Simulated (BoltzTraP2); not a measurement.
# MgTe: the thermopower peaks and the band gap

MgTe (space group P6₃/mmc, No. 194); a = 4.137 Å and c = 6.742 Å. Bands from the unnamed code with LDA, interpolated and summed by BoltzTraP2 with a constant relaxation time.

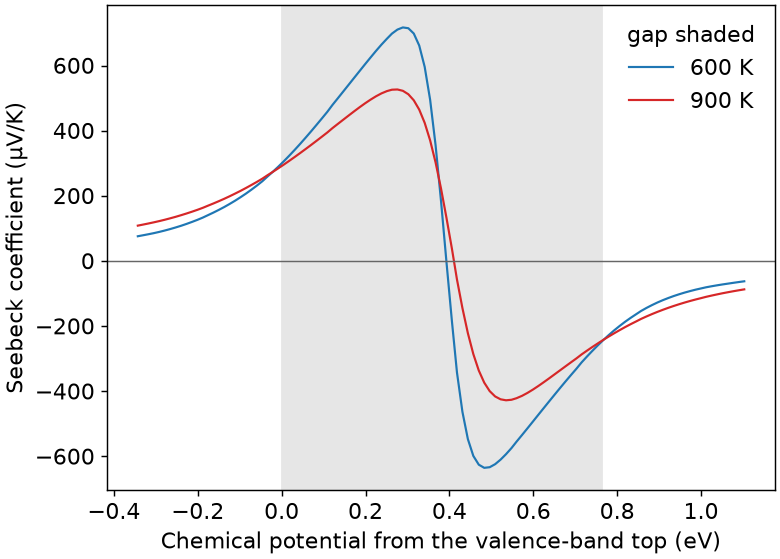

At 600 K S reaches 717 µV/K on the hole side of the gap and −635 µV/K on the electron side. It passes through zero at 0.39 eV, where the parts of holes and electrons cancel, close to the middle of the gap. The rule of Goldsmid and Sharp, E_g ≈ 2e|S|T at the largest |S|, gives 0.86 eV; the gap of these bands is 0.76 eV. LDA tends to make gaps too small, and the peaks with them. Spin–orbit coupling is left out; it would split the bands at the edges, which can change the curves for holes most. MgTe normally takes another structure (P6₃mc).

Values given without a source come from calculations.

Wall times in the study that this comes from, which may hold more runs than are used here (LDA, MgTe, 4 atoms), all on 2 threads of Arm Neoverse V1, shared host:

| program | run | k-mesh | cutoff | dense mesh | wall time |
| --- | --- | --- | --- | --- | --- |
| unnamed code | cell relaxation | 9×9×4 | 420 eV | – | 13 s |
| unnamed code | SCF, dense-mesh levels and bands, from a saved state | 9×9×4 | 420 eV | 18×18×10 | 20 s |
| BoltzTraP2 | BoltzTraP2 interpolation and integration | – | – | 18×18×10 | 5 s |
